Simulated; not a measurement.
# InAs: why a crystal expands when it is heated

InAs (space group F4̄3m, No. 216). Phonons at six volumes (PBEsol) give the vibrational free energy that is added to the static energy. Triangles mark the minima; the curves are shifted so that they don't overlap.

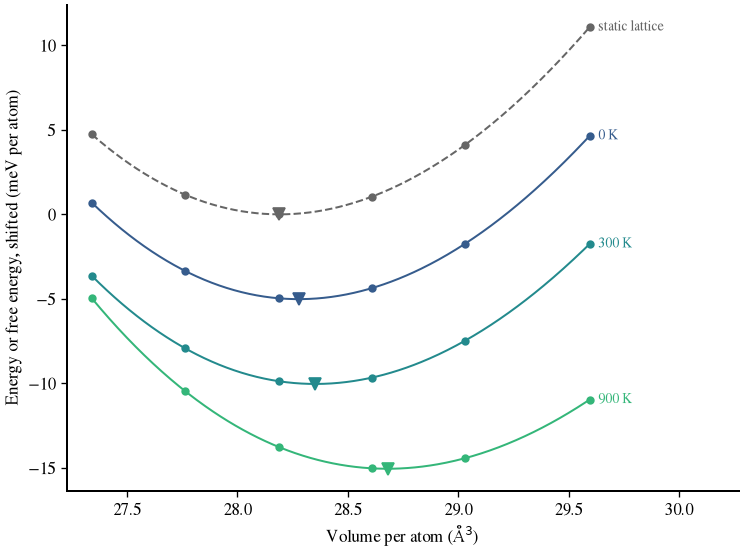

Zero-point vibrations alone move the best volume from 28.19 to 28.28 Å³ per atom, by 0.32 %. At 900 K the minimum lies at 28.68 Å³, 1.4 % above that at 0 K. Where phonons soften on expansion, a larger volume gains entropy, and with temperature that outweighs the elastic cost.

Unless a measurement is named, the values are calculated.

The run (DFPT phonons, PBEsol, InAs, 2 atoms, k-mesh 12×12×12, cutoff 420 eV, q-mesh 4×4×4) took 6.3 min on 4 threads of Arm Neoverse V1, shared host.
